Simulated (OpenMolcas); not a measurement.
Run report: V⁴⁺, multiconfigurational calculation

- system: V⁴⁺, among 6 point charges of −1.1 e at 2.08 Å, octahedron (Oh), whose field is part of the energies.
- method: state-averaged CASSCF, active space 1 electron in the shell 3d, basis ANO-RCC-VDZP, DKH2 scalar Hamiltonian, spin-orbit coupling by RASSI with atomic mean-field integrals (OpenMolcas)

### Input file
```
&GATEWAY
Coord
1

V 0.0 0.0 0.0
Basis=ANO-RCC-VDZP
Group=XYZ
NoMove
AngMom=0.0 0.0 0.0
AMFI
XField
3 Angstrom 0
2.080000 0.000000 0.000000 -1.100000
0.000000 2.080000 0.000000 -1.100000
0.000000 0.000000 2.080000 -1.100000
&SEWARD
&RASSCF
FileOrb=start.orb
Symmetry=1
Spin=2
nActEl=1 0 0
Inactive=3 6
Ras2=5 0
CIRoot=5 5 1
SDav=5
CIMx=300
Iter=120 100
PrWF=0.3
OrbListing=Nothing
MaxOrb=0
>>> COPY $Project.JobIph JOB001
&RASSI
NrOfJobIphs=1 5
1 2 3 4 5
IphNames
JOB001
EJob
SpinOrbit
DIPRint=1.0
SOCoupling=1000.0
Subsets=2
Property=9
'ANGMOM' 1 'ANGMOM' 2 'ANGMOM' 3 'MLTPL  1' 1 'MLTPL  1' 2 'MLTPL  1' 3
'AMFI' 1 'AMFI' 2 'AMFI' 3
SOProperty=3
'ANGMOM' 1 'ANGMOM' 2 'ANGMOM' 3
```

The file start.orb holds starting orbitals from an earlier step. A driver script formed the levels outside the program, from RASSI's spin-orbit matrix and the active-space energies, averaged over the components of each term or state.

Hardware: 1 thread of Arm Neoverse V2, 24 GiB of memory available, shared host.

Run as:
```bash
OMP_NUM_THREADS=1 MOLCAS_MEM=1689 MOLCAS_PROJECT=a pymolcas a.inp > a.log  # once for each step of the input, in one work folder
```

### Output (extracts)
```
--- SEWARD ---
Basis set label: V.ANO-RCC...5S4P2D1F.

      Electronic valence basis set:
      ------------------
      Associated Effective Charge  23.000000 au
      Associated Actual Charge     23.000000 au
      Nuclear Model: Point charge

      Shell  nPrim  nBasis  Cartesian Spherical Contaminant
         s      21       5        X
         p      15       4        X
         d      10       2                 X
         f       6       1                 X
                  Relativistic Douglas-Kroll-Hess integrals:
                    - DKH order of Hamiltonian: 2
                    - DKH order of Properties : 0
                  Atomic mean-field integrals
--- RASSCF ---
Wave function specifications:
      -----------------------------

      Number of closed shell electrons          18
      Number of electrons in active shells       1
      Max number of holes in RAS1 space          0
      Max nr of electrons in RAS3 space          0
      Number of inactive orbitals                9
      Number of active orbitals                  5
      Number of secondary orbitals              20
      Spin quantum number                      0.5
      State symmetry                             1
Orbital specifications:
      -----------------------

      Symmetry species                           1   2
                                                ag  au
      Frozen orbitals                            0   0
      Inactive orbitals                          3   6
      Active orbitals                            5   0
      RAS1 orbitals                              0   0
      RAS2 orbitals                              5   0
      RAS3 orbitals                              0   0
      Secondary orbitals                         7  13
      Deleted orbitals                           0   0
      Number of basis functions                 15  19
      Number of CSFs                             5
      Number of root(s) required                 5
      Iter CI   SX   CI       RASSCF       Energy    max ROT     max BLB   max BLB  Level Ln srch  Step   QN
          iter iter root      energy       change     param      element    value   shift minimum  type update
 Nr of preliminary CI iterations:   1
        1   1    5    0  -951.12693328    0.00E+00  -3.42E-01*   6  12 2 -5.28E-01*  0.00   0.00    SX    NO
        2   1    4    0  -951.39837898   -2.71E-01* -5.25E-02    4  10 2  8.34E-02*  0.10   0.00    SX    NO
        3   1    4    0  -951.40247089   -4.09E-03* -2.07E-02    6  12 2 -1.06E-02*  0.06   0.00    SX    NO
        4   1    3    0  -951.40275909   -2.88E-04*  6.92E-03    6  12 2  3.99E-03*  0.07   0.00    SX    NO
        5   1    3    0  -951.40278884   -2.97E-05*  1.74E-03    5  11 2 -1.21E-03*  0.07   0.75    QN   YES
        6   1    3    0  -951.40279237   -3.53E-06*  2.94E-05    3   9 1  1.10E-05   0.07   1.01    QN   YES
        7   1    2    0  -951.40279237   -4.36E-10  -4.50E-06    6  13 1 -1.25E-06   0.07   0.88    QN   YES
      Convergence after  7 iterations
        8   1    2    0  -951.40279237   -1.64E-11  -4.50E-06    6  12 2  1.18E-07   0.07   0.88    QN   YES
      Natural orbitals and occupation numbers for root  1
      sym 1:   1.000000   0.000000   0.000000  -0.000000   0.000000
      Natural orbitals and occupation numbers for root  2
      sym 1:   0.000000   0.000000   0.000000   1.000000  -0.000000
      Natural orbitals and occupation numbers for root  3
      sym 1:  -0.000000   1.000000   0.000000   0.000000   0.000000
::    RASSCF root number  1 Total energy:   -951.40618606
::    RASSCF root number  2 Total energy:   -951.40618606
::    RASSCF root number  3 Total energy:   -951.40618606
::    RASSCF root number  4 Total energy:   -951.39770183
::    RASSCF root number  5 Total energy:   -951.39770183
--- RASSI ---
SPIN-FREE ENERGIES:
  (Shifted by EMIN (a.u.) =       -951.4061860551)

 SF State       Relative EMIN(au)   Rel lowest level(eV)    D:o, cm**(-1)      L_eff

     1             0.0000000000        0.0000000000              0.0000         2.0
     2             0.0000000000        0.0000000000              0.0000         2.0
     3             0.0000000000        0.0000000000              0.0000         2.0
     4             0.0084842216        0.2308674297           1862.0714         2.0
     5             0.0084842216        0.2308674297           1862.0714         2.0
     Dipole printing threshold changed to   1.00000000E+00
Eigenvalues of complex Hamiltonian:
   -----------------------------------
  (Shifted by EMIN (a.u.) =       -951.4061860551)

 SO State       Relative EMIN(au)   Rel lowest level(eV)    D:o, cm**(-1)     J-value

     1            -0.0007291999        0.0000000000              0.0000         1.6
     2            -0.0007291999        0.0000000000              0.0000         1.5
     3            -0.0007291999        0.0000000000              0.0000         1.3
     4            -0.0007291999        0.0000000000              0.0000         1.2
     5             0.0010766877        0.0491407054            396.3465         2.0
     6             0.0010766877        0.0491407054            396.3465         2.0
     7             0.0086750777        0.2559034303           2064.0004         2.2
     8             0.0086750777        0.2559034303           2064.0004         2.2
     9             0.0086750777        0.2559034303           2064.0004         1.2
    10             0.0086750777        0.2559034303           2064.0004         1.2
Weights of the five most important spin-orbit-free states for each spin-orbit state.

 SO State  Total energy (au)           Spin-free states, spin, and weights
 -------------------------------------------------------------------------------------------------------
    1        -0.000729       3 0.5  0.6531    2 0.5  0.1650    1 0.5  0.1616    5 0.5  0.0153    4 0.5  0.0050
    2        -0.000729       2 0.5  0.5497    1 0.5  0.2164    3 0.5  0.2136    5 0.5  0.0136    4 0.5  0.0067
    3        -0.000729       3 0.5  0.4358    1 0.5  0.4052    2 0.5  0.1387    4 0.5  0.0126    5 0.5  0.0077
    4        -0.000729       1 0.5  0.5231    2 0.5  0.4529    4 0.5  0.0163    5 0.5  0.0040    3 0.5  0.0037
    5         0.001077       1 0.5  0.3333    3 0.5  0.3333    2 0.5  0.3333    5 0.5  0.0000    4 0.5  0.0000
    6         0.001077       2 0.5  0.3333    3 0.5  0.3333    1 0.5  0.3333    4 0.5  0.0000    5 0.5  0.0000
    7         0.008675       5 0.5  0.9797    3 0.5  0.0102    2 0.5  0.0101    1 0.5  0.0000    4 0.5  0.0000
    8         0.008675       5 0.5  0.9797    3 0.5  0.0101    2 0.5  0.0101    4 0.5  0.0000    1 0.5  0.0000
    9         0.008675       4 0.5  0.9797    1 0.5  0.0135    2 0.5  0.0034    3 0.5  0.0034    5 0.5  0.0000
   10         0.008675       4 0.5  0.9797    1 0.5  0.0135    2 0.5  0.0034    3 0.5  0.0034    5 0.5  0.0000
 -------------------------------------------------------------------------------------------------------
```

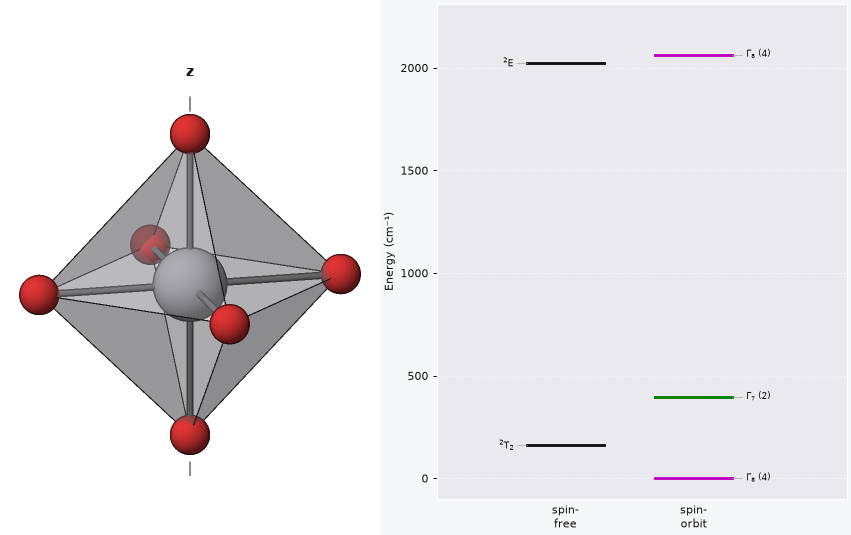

V⁴⁺ (3d) among 6 point charges of −1.1 e at 2.08 Å, arranged as: octahedron (Oh), with its levels. Labels give the representation in O, Td, D4 or D3 as the site allows (double group for half-integer spin) where it could be assigned and, in brackets, the degeneracy; spin-free states, where drawn, share the zero of the spin-orbit levels. The ground level is Γ₈, 4-fold degenerate, 100 % from states of spin multiplicity 2. The next level lies at 396 cm⁻¹ (Γ₇). The lowest spin-free state is ²T₂, from the free-ion D term; of the same spin there follows at 1,860 cm⁻¹ (²E) above it. A ligand-field fit to the spin-free states gives |10Dq| = 1,860 cm⁻¹.

### Key numbers

- outcome: converged
- energy of the lowest spin-free term: −951.40619 hartree
- energy of the lowest spin-orbit level: −951.40692 hartree
- largest spread among components of a term: 0.0 cm⁻¹
- wall time: 1.3 s
- peak memory: 0.35 GiB

### Notes

To bear in mind: point charges lack covalency, field too small at true ligand charges.
